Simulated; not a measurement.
# Nb2AlC (P6_3/mmc): electron–phonon coupling and resistivity, part 2 of 3

Question: is the lattice of Nb2AlC (P6_3/mmc) stable, and if so, what are its coupling constant and resistivity?

DFT LDA, scalar-relativistic, plane waves, PAW; PAW set soft_1.

So far. Step 2 (Rough relaxation): The largest force is now 0.011 eV/Å and the largest stress component 0.30 GPa. Step 3 (Relaxation): The largest force is now 2.4e-5 eV/Å and the largest stress component 0.022 GPa. The relaxed cell has a = 3.085, c = 13.712 Å (conventional setting).

## Step 4: Tight relaxation

No force is left; the cell is relaxed once more with another smearing and tight thresholds.

Input file input.yaml:

```yaml
crystal:
  lattice:
    - [3.0847776814, 0.0, 0.0]
    - [-1.5423888407, 2.6714958372, 0.0]
    - [0.0, 0.0, 13.7122102408]
  atoms:
    - { symbol: Al, position: [0.3333333333, 0.6666666667, 0.75] }
    - { symbol: Al, position: [0.6666666667, 0.3333333333, 0.25] }
    - { symbol: Nb, position: [0.3333333333, 0.6666666667, 0.0883552253] }
    - { symbol: Nb, position: [0.6666666667, 0.3333333333, 0.5883552253] }
    - { symbol: Nb, position: [0.6666666667, 0.3333333333, 0.9116447747] }
    - { symbol: Nb, position: [0.3333333333, 0.6666666667, 0.4116447747] }
    - { symbol: C, position: [0.0, 0.0, 0.0] }
    - { symbol: C, position: [0.0, 0.0, 0.5] }
kpoints:
  mp_grid: { grid: [12, 12, 2] }
hamiltonian:
  xc: lda
  pseudopotentials: { kind: paw, paw: { folder: soft_1 }, xc_functional: pbe }
scf:
  occupations: { method: methfessel_paxton, width: 0.2 }
output:
  forces: true
  stress: true
  eigenvalues: true
relax:
  adjacent_minimum: "off"
  f_tol: 0.001
  max_steps: 60
  cell: { stress_tol: 0.01 }
```

Run with:

```
$ dft run input.yaml --threads 8 --pin off --max-ram 20480MiB --backend cpu --events-out ev --progress --plain --runs-dir out
```

Numbers of over 12 decimals in the logs are rounded to 6 here.

Log:

```text
[the first part of the log is left out]
  atom   2  Al    -0.00000000    -0.00000000    -0.00000000
  atom   3  Nb    -0.00000000     0.00000000     0.00007469
  atom   4  Nb    -0.00000000    -0.00000000     0.00007469
  atom   5  Nb    -0.00000000    -0.00000000    -0.00007469
  atom   6  Nb    -0.00000000     0.00000000    -0.00007469
  atom   7  C     -0.00000000     0.00000000     0.00000000
  atom   8  C     -0.00000000     0.00000000     0.00000000
  max |Σ_I F_I| component: 9.95e-17 eV/Å
--- Stress (GPa, compression-positive) ---
[...]
cell:  # Å, volume = 112.4961 Å³
    - [3.074281, 0.0, 0.0]
    - [-1.537141, 2.662406, 0.0]
    - [0.0, 0.0, 13.744201]
  atoms:
    - { symbol: Al, position: [0.333333, 0.666667, 0.75] }
    - { symbol: Al, position: [0.666667, 0.333333, 0.250000] }
    - { symbol: Nb, position: [0.333333, 0.666667, 0.089264] }
    - { symbol: Nb, position: [0.666667, 0.333333, 0.589264] }
    - { symbol: Nb, position: [0.666667, 0.333333, 0.910736] }
    - { symbol: Nb, position: [0.333333, 0.666667, 0.410736] }
    - { symbol: C, position: [0, 0, 0.0] }
    - { symbol: C, position: [0, 0, 0.500000] }
[key lines of the parts left out:]
P = ⅓ Tr σ = -0.0033 GPa (-0.033 kbar)
```

It took 8.8 s on 8 threads of Arm Neoverse V2, shared host; peak memory 0.62 GiB; 64 s of CPU time.

The steps of the relaxation:

| step | energy less that of the first step (eV) | largest force component (eV/Å) | pressure (GPa) | volume (Å³) |
| --- | --- | --- | --- | --- |
| 1 | 0.0000 | 0.3124 | -0.09 | 113.00 |
| 2 | 0.0132 | 0.3901 | 1.58 | 111.10 |
| 3 | -0.0099 | 0.0244 | -0.25 | 112.61 |
| 4 | -0.0101 | 0.0041 | 0.07 | 112.46 |
| 5 | -0.0101 | 0.0001 | 0.00 | 112.50 |
| 6 | -0.0099 | 0.0001 | 0.00 | 112.50 |

The log counts 1 steps on a newly chosen plane-wave basis, not all of them marked here; energy and pressure can jump at such steps. Relaxation step 2 was tried and not accepted.

| conventional cell, symmetrised | before | after | change |
| --- | --- | --- | --- |
| a (Å) | 3.085 | 3.074 | -0.3 % |
| b (Å) | 3.085 | 3.074 | -0.3 % |
| c (Å) | 13.712 | 13.744 | +0.2 % |
| volume (Å³/atom) | 14.13 | 14.06 | -0.4 % |

The atoms that moved most (Å, as changes of fractional coordinates times the final cell):

| atom | dx | dy | dz | length |
| --- | --- | --- | --- | --- |
| Nb3 | 0.000 | 0.000 | 0.012 | 0.012 |
| Nb4 | 0.000 | 0.000 | 0.012 | 0.012 |
| Nb6 | 0.000 | 0.000 | -0.012 | 0.012 |
| Nb5 | 0.000 | 0.000 | -0.012 | 0.012 |

Numbers from this step:

```yaml
pressure: -0.003339 GPa
volume_per_atom: 14.06 Å³/atom
```

The largest force is now 7.5e-5 eV/Å and the largest stress component 0.0058 GPa, small enough for phonons.

## Step 5: Lattice stability: q 2×2×1, k 6×6×1

Couplings are defined for a stable lattice alone, so phonons come first.

Input file input.yaml:

```yaml
crystal:
  lattice:
    - [3.0742812555, 0.0, 0.0]
    - [-1.5371406278, 2.6624056657, 0.0]
    - [0.0, 0.0, 13.7442009242]
  atoms:
    - { symbol: Al, position: [0.3333333333, 0.6666666667, 0.75] }
    - { symbol: Al, position: [0.6666666667, 0.3333333333, 0.25] }
    - { symbol: Nb, position: [0.3333333333, 0.6666666667, 0.0892644242] }
    - { symbol: Nb, position: [0.6666666667, 0.3333333333, 0.5892644242] }
    - { symbol: Nb, position: [0.6666666667, 0.3333333333, 0.9107355758] }
    - { symbol: Nb, position: [0.3333333333, 0.6666666667, 0.4107355758] }
    - { symbol: C, position: [0.0, 0.0, 0.0] }
    - { symbol: C, position: [0.0, 0.0, 0.5] }
kpoints:
  mp_grid: { grid: [6, 6, 1] }
hamiltonian:
  xc: lda
  pseudopotentials: { kind: paw, paw: { folder: soft_1 }, xc_functional: pbe }
scf:
  occupations: { method: methfessel_paxton, width: 0.2 }
output:
  eigenvalues: true
phonons:
  method: dfpt
  qmesh: [2, 2, 1]
  temperatures: { t_max: 1000, t_step: 50 }
  qpath:
    path:
      - [[0.0, 0.0, 0.0], [0.5, 0.0, 0.0], [0.33333333, 0.33333333, 0.0], [0.0, 0.0, 0.0], [0.0, 0.0, 0.5], [0.5, 0.0, 0.5], [0.33333333, 0.33333333, 0.5], [0.0, 0.0, 0.5]]
      - [[0.5, 0.0, 0.5], [0.5, 0.0, 0.0]]
      - [[0.33333333, 0.33333333, 0.5], [0.33333333, 0.33333333, 0.0]]
    npoints: 10
```

Log:

```text
[...]
Crystal: 8 atoms, lattice volume = 112.496 Å³
Basis set: ecut = 420 eV, 2193 PW (Γ), exchange–correlation on 48×48×192 points (8 copies of the dense FFT grid, shifted against one another)
Bands: 41, of which v1, the nominal top of the filled ones, is band 33 counted from 1 (32 counted from 0)
Symmetry: 24 space group operations
k-points: 7 of 36
[...]
SCF iter   1: F=—  HF=-19292.436981 eV  |F-HF|=—  |Δ(HF+E_count)|=         —  Δρ=1.09e-1  dr2=2.05e1  ethr=3.10e-3  ⟨swp⟩=5.6  Hψ=1169  notcnv=0
[...]
SCF iter  11: F=-19286.861667 eV  HF=-19286.861667 eV  |F-HF|=0.00e0  |Δ(HF+E_count)|=  3.64e-12  S|Δr|=    0.00e0  Δρ=3.41e-8  dr2=1.73e-12  ethr=1.00e-12  ⟨swp⟩=10.7  Hψ=1341  notcnv=0
SCF 1 converged in 11 iterations: F = -19286.861667 eV  dr2 = 1.73e-12
[...]
phonons: the bands overlap, so this run is a metal and interpolates without the dipole-dipole term. If the crystal is really an insulator or semiconductor, its LO-TO splitting is missing
NSCF: frozen V_eff on 7 k-points
[...]
DFPT response loops at q = (0, 0, 0) (fractional): preconditioner auto → Kerker (q_TF=auto, 2.496 Å⁻¹) (partly filled bands, converged f_vac=0.000); β = 1.00, the filter's whole step (`scf.mixing.beta` (0.50) is not read by the response loops under this deck's `scf.mixing.preconditioner`; to damp them name `kerker` or `kerker_dos`, under which they read `scf.mixing.beta`, and type it under 1.00, their step now; both keys bind the ground state too); Broyden in place of MSR1
[...]
SCF converged after 11 iterations
Stability not checked: this state was not tested for a lower state beside it, because cold or Methfessel-Paxton smearing, or corrected tetrahedra, fill the levels in a way that the test cannot read (fill_not_monotonic; see scf.lower_state_search)
Free energy (F): -19286.861667 eV
[...]
Internal energy: -19286.855372 eV  (E = F + TS)
E sigma→0 (E₀):  -19286.860093 eV
Entropy (-TS):   -0.006295 eV (-0.787 meV/atom)
Fermi energy:    15.064283 eV
[...]
--- Band table (eV; the first three rows and the last of 7) ---
  k-point 0: bands = [... 29 lower, 14.1586, 14.7261, 14.7261, 14.7564, 14.7564, 16.1904, 16.1904, 16.3025, ... 4 higher]
  k-point 1: bands = [... 29 lower, 13.7277, 13.9113, 14.7540, 14.9184, 15.2769, 15.3458, 15.9410, 16.0143, ... 4 higher]
  k-point 2: bands = [... 29 lower, 13.4796, 13.6204, 13.7761, 15.9217, 16.1952, 16.2621, 16.4593, 16.6990, ... 4 higher]
  k-point 6: bands = [... 29 lower, 13.1741, 13.4791, 13.4791, 13.6303, 14.6795, 16.3226, 16.3226, 16.9467, ... 4 higher]
--- Phonons (Γ-DFPT): 6 representative perturbations + reference (Σ response iterations 21) ---
  ASR residual: 1.578e-5 → 0.000e0 eV/Å²; symmetrization residual: 1.377e-6 eV/Å²
  ASR residual per site (eV/Å²): 7.81e-6 7.81e-6 1.16e-5 1.16e-5 1.16e-5 1.16e-5 1.58e-5 1.58e-5
  Γ frequencies (cm⁻¹): 0.00 0.00 0.00 83.55 83.55 125.74 143.33 143.33 185.88 185.88 186.31 186.31 187.90 187.90 245.40 300.79 347.39 354.62 651.48 653.20 654.64 654.64 657.43 657.43
--- Phonons (arbitrary-q DFPT): 2 irreducible q on the 2×2×1 mesh ---
  q = [0.0000, 0.0000, 0.0000] (star 1, of the zone-centre solve; hermiticity 1.32e-7, symmetrization 3.24e-11): -0.00 -0.00 0.00 83.55 83.55 125.74 143.33 143.33 185.88 185.88 186.31 186.31 187.90 187.90 245.40 300.79 347.39 354.62 651.48 653.20 654.64 654.64 657.43 657.43
  q = [0.0000, -0.5000, 0.0000] (star 3, 9 solved perturbations on 13 of 36 k-point pairs; hermiticity 1.32e-7, symmetrization 1.37e-10): 150.26 158.21 169.07 174.80 192.41 199.63 201.40 210.36 216.70 218.27 251.30 252.95 260.67 275.88 287.20 303.53 345.05 351.41 624.83 625.29 644.52 656.90 657.31 658.46
  sum rule: each row above includes the acoustic sum rule's correction from the zone centre's row sums; it moved no ω² by more than (0.60 cm⁻¹)²
  mesh force constants: q→R imaginary residual 1.59e-17; ASR residual 1.578e-5 → 0.000e0 eV/Å²; symmetrization residual 1.066e-14 eV/Å²
  interpolated dispersion: 93 rows × 24 modes
  density of states and harmonic sums: on the 24×24×5 q-mesh, interpolated from the force constants of a 2×2×1 supercell (no non-analytic term)
  largest difference from the sums on the solved wave vectors: F 1.13e-1 eV, S 1.78e-4 and C_V 6.45e-5 eV/K
  zero-point energy: 0.487644 eV/cell   skipped modes (ω ≤ 0): 3   left out of the sums: 4.34e-5 of the cell's modes: C_V's classical limit lies that fraction below 3 k_B per atom; for a crystal, a wire or a layer, F and S can be off by more, and a phonons.interpolated_qmesh denser along its periods is the remedy for the sampling
```

Wall time 18 s (8 threads); peak memory 0.74 GiB.

Reading the cycles: dr2 is the Hartree energy of the density residual (eV), the measure of convergence; HF is the Harris–Foulkes estimate of the energy, which meets the free energy F at convergence.

This step gave:

```
zero-point energy                                       : 0.4876 eV/cell
share of imaginary modes                                : 0
highest frequency on the path or at a solved wavevector : 658.5 cm⁻¹
Debye temperature (second moment)                       : 706 K
```

Solved on the 2×2×1 mesh alone; all other wavevectors are interpolated, and an axis with one point has no dispersion of its own. Phonon branches along the path, in cm⁻¹:

| point | branch 1 | branch 2 | branch 3 | branch 4 | branch 21 | branch 22 | branch 23 | branch 24 |
| --- | --- | --- | --- | --- | --- | --- | --- | --- |
| Γ | 0 | 0 | 0 | 84 | 655 | 655 | 657 | 657 |
| M | 150 | 158 | 169 | 175 | 644 | 657 | 657 | 658 |
| K | 160 | 160 | 198 | 206 | 650 | 650 | 656 | 656 |
| Γ | 0 | 0 | 0 | 84 | 655 | 655 | 657 | 657 |
| A | 51 | 51 | 51 | 51 | 656 | 656 | 656 | 656 |
| L | 154 | 154 | 172 | 172 | 651 | 651 | 658 | 658 |
| H | 159 | 159 | 203 | 203 | 653 | 653 | 653 | 653 |
| A | 51 | 51 | 51 | 51 | 656 | 656 | 656 | 656 |
| jump to L | 154 | 154 | 172 | 172 | 651 | 651 | 658 | 658 |
| M | 150 | 158 | 169 | 175 | 644 | 657 | 657 | 658 |
| jump to H | 159 | 159 | 203 | 203 | 653 | 653 | 653 | 653 |
| K | 160 | 160 | 198 | 206 | 650 | 650 | 656 | 656 |

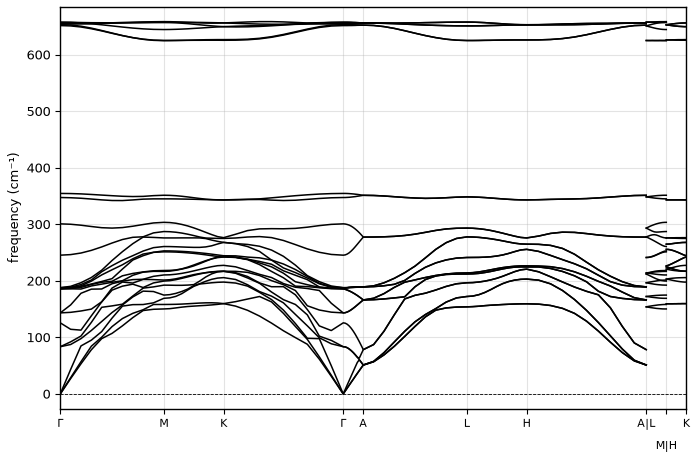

Phonon branches along the path.

Among the solved wavevectors the lowest mode, translations apart, is 83.5 cm⁻¹, so these are real on this k mesh.

## Step 6: Electron–phonon run: q 2×2×1, k 6×6×1, scattering 12×12×8

The cheapest meshes give a first estimate and the cost of a run.

Edit input.yaml of step 5 so:

```diff
@@ -33 +33,6 @@
     npoints: 10
+  electrical_resistivity:
+    mesh: [12, 12, 8]
+    temperatures: [20.0, 50.0, 80.0, 100.0, 150.0, 200.0, 273.0, 300.0, 400.0, 500.0, 600.0, 800.0]
+  superconductivity: { mesh: [12, 12, 8], eliashberg_equations: false }
+  electron_occupations: "off"
```

Log:

```text
[...]
Crystal: 8 atoms, lattice volume = 112.496 Å³
Basis set: ecut = 420 eV, 2193 PW (Γ), exchange–correlation on 48×48×192 points (8 copies of the dense FFT grid, shifted against one another)
Bands: 41, of which v1, the nominal top of the filled ones, is band 33 counted from 1 (32 counted from 0)
Symmetry: 24 space group operations
k-points: 7 of 36
[...]
SCF iter   1: F=—  HF=-19292.436981 eV  |F-HF|=—  |Δ(HF+E_count)|=         —  Δρ=1.09e-1  dr2=2.05e1  ethr=3.10e-3  ⟨swp⟩=5.6  Hψ=1169  notcnv=0
[...]
SCF iter  11: F=-19286.861667 eV  HF=-19286.861667 eV  |F-HF|=0.00e0  |Δ(HF+E_count)|=  3.64e-12  S|Δr|=    0.00e0  Δρ=3.41e-8  dr2=1.73e-12  ethr=1.00e-12  ⟨swp⟩=10.7  Hψ=1341  notcnv=0
SCF 1 converged in 11 iterations: F = -19286.861667 eV  dr2 = 1.73e-12
[...]
SCF iter   1: F=—  HF=-19292.436981 eV  |F-HF|=—  |Δ(HF+E_count)|=         —  Δρ=1.09e-1  dr2=2.05e1  ethr=3.10e-3  ⟨swp⟩=5.6  Hψ=1169  notcnv=0
[...]
SCF iter  11: F=-19286.861667 eV  HF=-19286.861667 eV  |F-HF|=0.00e0  |Δ(HF+E_count)|=  3.64e-12  S|Δr|=    0.00e0  Δρ=3.44e-8  dr2=1.85e-12  ethr=1.00e-12  ⟨swp⟩=2.9  Hψ=565  notcnv=0
SCF 2 converged in 11 iterations: F = -19286.861667 eV  dr2 = 1.85e-12
[...]
SCF converged after 11 iterations
[...]
Free energy (F): -19286.861667 eV
[...]
Internal energy: -19286.855372 eV  (E = F + TS)
E sigma→0 (E₀):  -19286.860093 eV
Entropy (-TS):   -0.006295 eV (-0.787 meV/atom)
Fermi energy:    15.064283 eV
[...]
--- Band table (eV; the first three rows and the last of 7) ---
  k-point 0: bands = [... 29 lower, 14.1586, 14.7261, 14.7261, 14.7564, 14.7564, 16.1904, 16.1904, 16.3025, ... 4 higher]
  k-point 1: bands = [... 29 lower, 13.7277, 13.9113, 14.7540, 14.9184, 15.2769, 15.3458, 15.9410, 16.0143, ... 4 higher]
  k-point 2: bands = [... 29 lower, 13.4796, 13.6204, 13.7761, 15.9217, 16.1952, 16.2621, 16.4593, 16.6990, ... 4 higher]
  k-point 6: bands = [... 29 lower, 13.1741, 13.4791, 13.4791, 13.6303, 14.6795, 16.3226, 16.3226, 16.9467, ... 4 higher]
[...]
ASR residual: 1.522e-5 → 0.000e0 eV/Å²; symmetrization residual: 1.605e-7 eV/Å²
[...]
--- Phonons (arbitrary-q DFPT): 2 irreducible q on the 2×2×1 mesh ---
[...]
interpolated dispersion: 93 rows × 24 modes
[...]
--- Electrical resistivity: potentials and phonons of a 2×2×1 supercell ---
  scattering by harmonic phonons alone, with no dipole-dipole term; scattering by other electrons, impurities, surfaces and spin disorder is left out, and so is spin–orbit coupling
  the resistivity is that of a variational response, whose dependence on the energy is improved iteratively
  at the Fermi level of each mesh (of a tensor a third of its trace):
           mesh   spin    states/(eV spin)  plasma energy (eV)         λ      λ_tr    ħω_log (meV)
        12×12×8                     1.9189              4.6372    0.3746    0.3716          27.890
          6×6×4                     1.4750              4.0740    0.2702    0.2794          28.706
  resistivity on the deck's mesh, µΩ·cm:
     T (K)       trace/3  mesh converged            xx            yy            zz    lowest order   relaxation time
     20.00     3.9299e-3              no     1.0462e-3     1.0462e-3     9.6973e-3       1.2009e-2         4.7253e-3
     50.00     3.9314e-1              no     1.7576e-1     1.7576e-1     8.2792e-1       6.5058e-1         3.9774e-1
     80.00      2.1500e0              no      1.0004e0      1.0004e0      4.4491e0        2.7597e0          2.1616e0
    100.00      3.9434e0              no      1.8482e0      1.8482e0      8.1339e0        4.6261e0          3.9653e0
    150.00      9.1650e0              no      4.3297e0      4.3297e0      1.8836e1        9.7484e0          9.2262e0
    200.00      1.4589e1              no      6.9317e0      6.9317e0      2.9903e1        1.5045e1          1.4680e1
    273.00      2.2521e1              no      1.0744e1      1.0744e1      4.6076e1        2.2849e1          2.2626e1
    300.00      2.5439e1              no      1.2135e1      1.2135e1      5.2045e1        2.5732e1          2.5541e1
    400.00      3.6096e1              no      1.7133e1      1.7133e1      7.4021e1        3.6324e1          3.6181e1
    500.00      4.6485e1              no      2.1893e1      2.1893e1      9.5670e1        4.6739e1          4.6548e1
    600.00      5.6587e1              no      2.6473e1      2.6473e1      1.1682e2        5.6937e1          5.6633e1
    800.00      7.5838e1              no      3.5344e1      3.5344e1      1.5682e2        7.6517e1          7.5857e1
  mean free path at 20 K (of a tensor a third of its trace): 166238 nm by what each carries, 76451 by the Fermi surface alone
  Hall coefficient in a weak field at 20 K (a third of the trace): (none: it, or that of a finer mesh, parts from a neighbouring mesh's by over half of the finer one's) (as a tensor it moves by 98.7 % between the two finest meshes); by each state's relaxation time: -4.490e-10 m³/C; by a constant relaxation time: -2.859e-10 m³/C
[...]
the resistivity times a path that all electrons share, by the Fermi surface of the deck's mesh alone (a third of the trace): 1.875e-15 Ω·m²
  not converged in the mesh (λ; λ_tr; the resistivity at 20 K by 51.79 %; the resistivity at 50 K by 55.90 %; the resistivity at 80 K by 55.56 %; the resistivity at 100 K by 55.27 %; the resistivity at 150 K by 54.60 %; the resistivity at 200 K by 54.08 %; the resistivity at 273 K by 53.68 %; the resistivity at 300 K by 53.61 %; the resistivity at 400 K by 53.52 %; the resistivity at 500 K by 53.49 %; the resistivity [...]
  vibrations of 4 cells: unjudged by the run; compare a larger repeat
  the changes of the potential over all sites missed a rigid shift's by 0.00 % (the site terms' by 0.06 %)
  between the force constants' wavevectors the phonons are obtained by Fourier interpolation alone: phonons.electron_occupations is off
--- Superconductivity: potentials and phonons of a 2×2×1 supercell ---
  pairing by harmonic phonons, in the closed forms alone; spin fluctuations are left out, and so is spin–orbit coupling
           mesh         λ    ħω_log (meV)  μ* declared at (meV)
        12×12×8    0.3746          27.890               38.953
          6×6×4    0.2702          28.706               37.874
  λ by the species' shares of the modes' patterns: Al 0.0828, Nb 0.2342, C 0.0576
  transition temperature on the deck's mesh (K), isotropic and anisotropic, restricted to the Fermi surface (FSR) and over the full bandwidth (FBW), and the last with the density of states resolved in a narrower window:
        μ*   McMillan   Allen–Dynes      iso. FSR      iso. FBW    aniso. FSR    aniso. FBW  narrow window
      0.08      1.519         1.545             -             -             -             -              -
      0.10      0.914         0.928             -             -             -             -              -
      0.12      0.493         0.500             -             -             -             -              -
      0.13      0.343         0.348             -             -             -             -              -
      0.14      0.228         0.231             -             -             -             -              -
      0.16      0.086         0.087             -             -             -             -              -
      0.20      0.004         0.004             -             -             -             -              -
  not judged without the Eliashberg equations: between neighbouring meshes, the two finest first, λ moves by 27.86 %
  vibrations of 4 cells: unjudged by the run; compare a larger repeat
[...]
```

It took 68 s on 8 threads; peak memory 1.9 GiB.

This step gave:

| Quantity | Value |
| --- | --- |
| resistivity at 300 K | 25.44 μΩ cm, mean of the axes |
| coupling constant λ | 0.3746 |
| density of states at the Fermi level | 1.919 states/eV a spin and cell |
| log mean phonon energy ħω_log | 27.89 meV |
| transport coupling constant λ_tr | 0.3827, 0.3827, 0.3493 (xx, yy, zz) |
| Drude plasma energy | 5.389, 5.389, 2.535 eV (xx, yy, zz) |
| resistivity times mean free path | 10.05, 10.05, 36.17 × 10⁻¹⁶ Ω m² (xx, yy, zz) |
| second-moment phonon energy ħω₂ | 38.95 meV |

Some points of the scattering mesh along the symmetry lines, up to three branches each (those of largest λ), at most 39 rows; the frequencies are those of the scattering step, which can differ from the solved and plainly interpolated ones; single rows converge slowly. Mode couplings:

| q1 | q2 | q3 | branch | ħω (meV) | λ_q | half width (meV) |
| --- | --- | --- | --- | --- | --- | --- |
| 0.3333 | 0.3333 | 0 | 1 | 19.8 | 0.0366 | 0.0866 |
| 0.3333 | 0.3333 | 0 | 2 | 19.8 | 0.0366 | 0.0866 |
| 0.3333 | 0.3333 | 0 | 5 | 26.89 | 0.0311 | 0.136 |
| 0 | 0 | 0.375 | 3 | 7.36 | 0.0706 | 0.023 |
| 0 | 0 | 0.375 | 15 | 33.07 | 0.297 | 1.96 |
| 0 | 0 | 0.375 | 16 | 35.58 | 0.342 | 2.61 |
| 0.4167 | 0.1667 | 0.5 | 1 | 19.53 | 0.0187 | 0.0431 |
| 0.4167 | 0.1667 | 0.5 | 2 | 19.53 | 0.0187 | 0.0431 |
| 0.4167 | 0.1667 | 0.5 | 7 | 27.14 | 0.0145 | 0.0644 |
| 0.5 | 0 | 0.375 | 4 | 21.5 | 0.0208 | 0.058 |
| 0.5 | 0 | 0.375 | 5 | 24.17 | 0.037 | 0.13 |
| 0.5 | 0 | 0.375 | 6 | 24.58 | 0.0253 | 0.0923 |
| 0.3333 | 0.3333 | 0 | 1 | 19.8 | 0.0366 | 0.0866 |
| 0.3333 | 0.3333 | 0 | 2 | 19.8 | 0.0366 | 0.0866 |
| 0.3333 | 0.3333 | 0 | 5 | 26.89 | 0.0311 | 0.136 |

By its own test the run is not converged in the mesh. λ = 0.375 and 25.4 μΩ cm at 300 K. The run's own test puts 54 % between its two finest meshes on the component of the resistivity at 300 K that moves most, so it is not converged. By the run's own test λ moves by 28 % between its two finest scattering meshes.

[end of part 2 of 3]

[Logs are printed without paths, hosts, clocks, repeated set-up lines and the standing remarks that a program may print on its own settings, such as how far it seeks lower states.]

[Hosts, paths, dates, database ids (printed as entryN), source tags and the programs' standing remarks are cut or masked in the printed files.]
